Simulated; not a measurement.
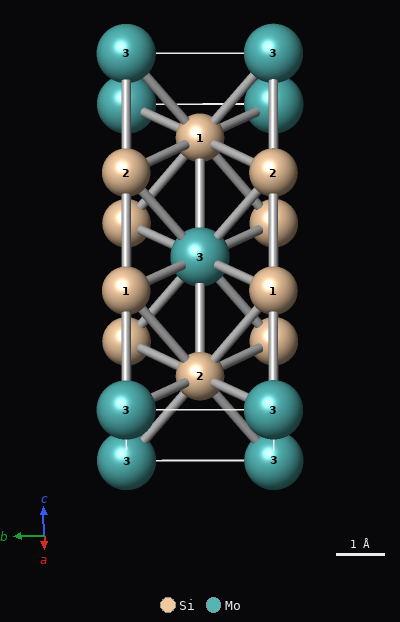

Fig. 1: The structure as given in the input (ball-and-stick view of the cell 2 times as large as that of the calculation, set on its symmetry axes, seen at an oblique angle; atoms are numbered from 1 in the order of the input). An atom can appear more than once, as a periodic image.

# Single-point calculation, with input and output: MoSi2

The run: single-point calculation of MoSi2 (I4/mmm, 3 atoms in the cell). Method and program: DFT PBEsol, scalar-relativistic, plane waves, PAW, no spin polarisation.

The structure derives from an entry of the Crystallography Open Database. It belongs to a series of runs on one base structure; here: band edges of the strained film's bulk. Figures and captions count atoms from 1; the log counts them from 0 in places.

Input file:
```yaml
crystal:
  lattice:
    - [3.0806203186, 0.0, -1.40415e-05]
    - [0.0, 3.0806203186, 1.40415e-05]
    - [-1.5403287468, 1.5403287468, 3.9703291421]
  atoms:
    - { symbol: Si, position: [0.3343554333, 0.6656445667, 0.6687190286] }
    - { symbol: Si, position: [0.6656445667, 0.3343554333, 0.3312809714] }
    - { symbol: Mo, position: [0.0, 0.0, 0.0] }
basis:
  ecutwfc: 420
kpoints:
  mp_grid: { grid: [11, 11, 9] }
hamiltonian:
  xc: pbesol
scf:
  occupations: { method: gaussian, width: 0.1 }
output:
  forces: true
  stress: true
  eigenvalues: true
```

Hardware: 4 threads of Intel Xeon @ 2.50GHz (Skylake/Cascade Lake), 32 GiB of memory available, shared host.

Command:
```bash
dft run input.yaml --threads 4 --pin off --max-ram 10240MiB --backend cpu --events-out ev --progress --plain --runs-dir out
```

Log:
```
Warning: 12 symmetry operations that the atoms keep within the bar at which the run's group was sought (crystal.symmetry.tolerance 1.0e-5, or twice it) were not taken beside the 4 unitary ones that the detection took (of a slab, those that keep its plane). If the more symmetric cell is meant, write the vectors of crystal.lattice to more decimals, or, with the positions in fractional coordinates, give it by lengths and angles (which lays the cell in the standard orientation, to which the deck's other Cartesian keys then refer), with the lengths that are meant to be equal typed equal, the angles likewise, and each angle that the symmetry fixes typed at its exact value (of a frozen-density pass: in the run whose state it reads). The detection then takes those 12 too, where the atoms keep them as a group. The lattice (crystal.lattice as typed, or as saved on a frozen-density pass laid at its state's geometry) misses each of them by more than the tolerance, the farthest off changing a squared length by the fraction 2.6e-5. The run does not impose them: its cell is that one, or, where this deck is also told that its lattice was moved onto its group, that cell laid onto the operations that were taken. If the cell is strained on purpose, what lies past the tolerance is rightly left out.
Engine: dft, x86_64-unknown-linux-gnu
Pseudopotentials: kind: paw
Pseudopotential: Si, paw, valence charge 4, recommended cutoff 420 eV (normal), Si.paw
Pseudopotential: Mo, paw, valence charge 14, recommended cutoff 420 eV (normal), Mo.paw
Functional definition: PBEsol
  exchange = pbesol_x
  correlation = pbesol_c
Crystal: 3 atoms, lattice volume = 37.679 Å³
Basis set: ecut = 420 eV, 761 PW (Γ), exchange–correlation on 48×48×64 points (8 copies of the dense FFT grid, shifted against one another)
Bands: 15, of which v1, the nominal top of the filled ones, is band 11 counted from 1 (10 counted from 0)
Symmetry: 4 space group operations
Space group: C2/m (ITA 12), of the structure as read, at distance tolerance 3.4e-5 Å
k-points: 300 of 1089
Non-local potential: Si, projectors of the file, l = 0: 2, l = 1: 2, l = 2: 2
Non-local potential: Mo, projectors of the file, l = 0: 3, l = 1: 2, l = 2: 2, l = 3: 1
PAW form: soft (Blöchl's): semilocal exchange-correlation on the pseudo side does not see the compensation charge
PAW frozen core: Si, regenerated for the run's functional, and the local potential with it (the file was generated under x = pbe(κ = 0.804, μ = 0.2195149727645171), c = pbe(β = 0.06672455060314922))
PAW frozen core: Mo, regenerated for the run's functional, and the local potential with it (the file was generated under x = pbe(κ = 0.804, μ = 0.2195149727645171), c = pbe(β = 0.06672455060314922))
PAW one-centre angular grid: Si, 110 points (default); XC on 64 Gauss nodes
PAW one-centre angular grid: Mo, 590 points (default); XC on 64 Gauss nodes
Initial density: superposition of atomic densities (neutral atoms: chi_scale 0, normalization atom), corrected by the library's trained network
Initial wavefunctions: pseudopotential atomic-orbital guess
Functional: x = pbesol(κ = 0.804, μ = 0.12345679012345678), c = pbesol(β = 0.046)
SCF iter   1: F=—  HF=-6142.112055 eV  |F-HF|=—  |Δ(HF+E_count)|=         —  Δρ=5.54e-3  dr2=1.11e-2  ethr=1.77e-3  ⟨swp⟩=5.1  Hψ=25768  notcnv=0
preconditioner: auto → Kerker (q_TF=auto, 2.494 Å⁻¹)  [metal: Δε(μ)=0.023 eV  Ē_g=8.138 eV  σ=0.100 eV  W_gap=0.13  n_scr=10 (ndim 8)  ℏωp=22.6 eV  f_vac=0.000  D(μ)=0.23/eV (n_scr^D=0)]
SCF iter   2: F=—  HF=-6142.109824 eV  |F-HF|=—  |Δ(HF+E_count)|=   2.23e-3  Δρ=2.93e-3  dr2=3.16e-3  ethr=5.04e-5  ⟨swp⟩=1.0  Hψ=6905  notcnv=0
SCF iter   3: F=—  HF=-6142.108934 eV  |F-HF|=—  |Δ(HF+E_count)|=   8.90e-4  Δρ=5.62e-4  dr2=2.05e-4  ethr=1.44e-5  ⟨swp⟩=2.6  Hψ=7387  notcnv=0
SCF iter   4: F=—  HF=-6142.108883 eV  |F-HF|=—  |Δ(HF+E_count)|=   5.05e-5  Δρ=1.45e-4  dr2=5.31e-6  ethr=9.33e-7  ⟨swp⟩=2.4  Hψ=6383  notcnv=0
SCF iter   5: F=—  HF=-6142.108874 eV  |F-HF|=—  |Δ(HF+E_count)|=   8.82e-6  Δρ=2.24e-5  dr2=2.36e-7  ethr=2.42e-8  ⟨swp⟩=2.1  Hψ=6461  notcnv=0
SCF iter   6: F=-6142.108874 eV  HF=-6142.108874 eV  |F-HF|=2.74e-9  |Δ(HF+E_count)|=   3.72e-8  Δρ=3.68e-6  dr2=4.56e-9  ethr=4.55e-10  ⟨swp⟩=5.0  Hψ=18969  notcnv=0
SCF 1 converged in 6 iterations: F = -6142.108874 eV  dr2 = 4.56e-9
  greatest PAW one-centre occupation: 0.999 electrons in one spin orbital (limit 2), on the Mo atom at site 2 (counted from 0), in its partial waves of l = 0
```

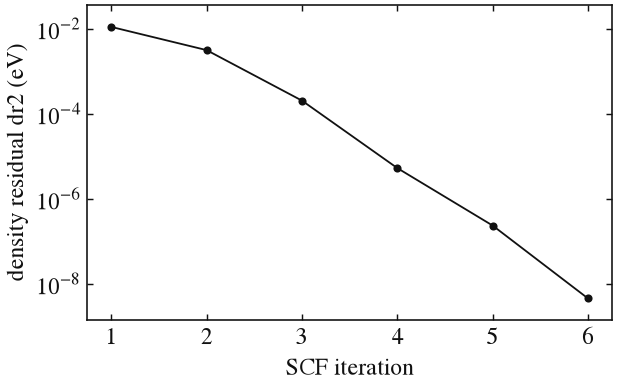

Fig. 2: Convergence of the self-consistent field: density residual dr2 against the SCF iteration. The residual falls at every step.

```
SCF converged after 6 iterations
Free energy (F): -6142.108874 eV
Harris-Foulkes:  -6142.108874 eV  (|F-HF|=2.74e-9)
Internal energy: -6142.107472 eV  (E = F + TS)
E sigma→0 (E₀):  -6142.108173 eV
Entropy (-TS):   -0.001402 eV (-0.467 meV/atom)
Fermi energy:    17.294936 eV
--- Per-component energies (eV) ---
  E_band       = -22.527010
  E_kinetic    = 537.596904
  E_local      = -1115.540388  (includes V_loc(G=0)·N_el)
  E_nonlocal   = 195.904645
  E_hartree    = 421.038446
  E_xc         = -299.066531
  E_vxc        = -331.760024  (∫ρ·V_xc dr)
  E_paw        = -4142.238142  (= ΣΔE_a)
  E_vpaw       = -150.802946  (= ΣTr[D̂ρ^β])
  E_aug_tail   = 0.000035  (compensation charges beyond the density's cutoff)
  E_ewald      = -1740.074861
  E_core_change = 0.272421  (= ΣΔE_core)
  E_smearing   = -0.001402  (= −TS)
  E_closure    = -0.000000  (closes the sum)
  Σ components = -6142.108874   (vs F -6142.108874, Δ=0.00e0)
--- Forces (eV/Å), atoms counted from 1 ---
  atom   1  Si    -0.00002977     0.00002977     0.00027798
  atom   2  Si     0.00002977    -0.00002977    -0.00027798
  atom   3  Mo     0.00000000     0.00000000     0.00000000
  max |Σ_I F_I| component: 0.00e0 eV/Å
--- Stress (GPa, compression-positive) ---
       19.380400       0.075819      -0.000162
        0.075819      19.380400       0.000162
       -0.000162       0.000162      -0.010960
  P = ⅓ Tr σ = 12.9166 GPa (129.166 kbar)
--- Band table (eV; the first three rows and the last of 300) ---
  k-point 0: bands = ["-43.3715", "-17.6372", "-17.4380", "-17.4373", "3.1710", "10.2775", "13.1822", "13.6987", "14.5999", "14.6012", "17.8671", "20.1153", "21.0251", "21.2658", "21.3135"]
  k-point 1: bands = ["-43.3714", "-17.6405", "-17.4381", "-17.4375", "3.3002", "9.7775", "13.6198", "13.6406", "14.7112", "14.7124", "17.8802", "20.0091", "20.3513", "20.5646", "20.5657"]
  k-point 2: bands = ["-43.3712", "-17.6488", "-17.4386", "-17.4380", "3.6739", "8.7776", "13.5027", "14.3169", "15.0410", "15.0422", "17.9137", "19.4358", "19.4370", "19.4916", "21.0069"]
  k-point 299: bands = ["-43.3120", "-17.7561", "-17.7546", "-17.5588", "7.9849", "9.6697", "10.8942", "11.7089", "13.8993", "14.1871", "15.2977", "17.9418", "19.6858", "20.5575", "21.7307"]
```

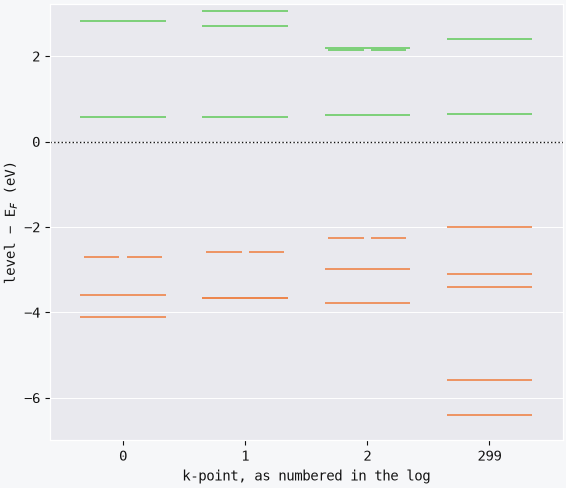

Fig. 3: Kohn–Sham levels near the Fermi level (dotted) at the few k-points that the log prints; levels within 0.02 eV of each other stand side by side. The system is metallic on the full mesh.

Summary:

- outcome: converged
- space group (tolerance 0.01 Å): I4/mmm (139)
- electrons treated: 22
- free energy: −6142.1089 eV
- Fermi energy: 17.295 eV
- gap on the k-point mesh: none (metallic)
- pressure: 12.92 GPa
- largest force (length of the vector): under 0.001 eV/Å
- wall time: 3.8 s (CPU time 13 s)
- peak memory: 0.51 GiB

Remarks:

The program warns: near-symmetries of the structure were not used.
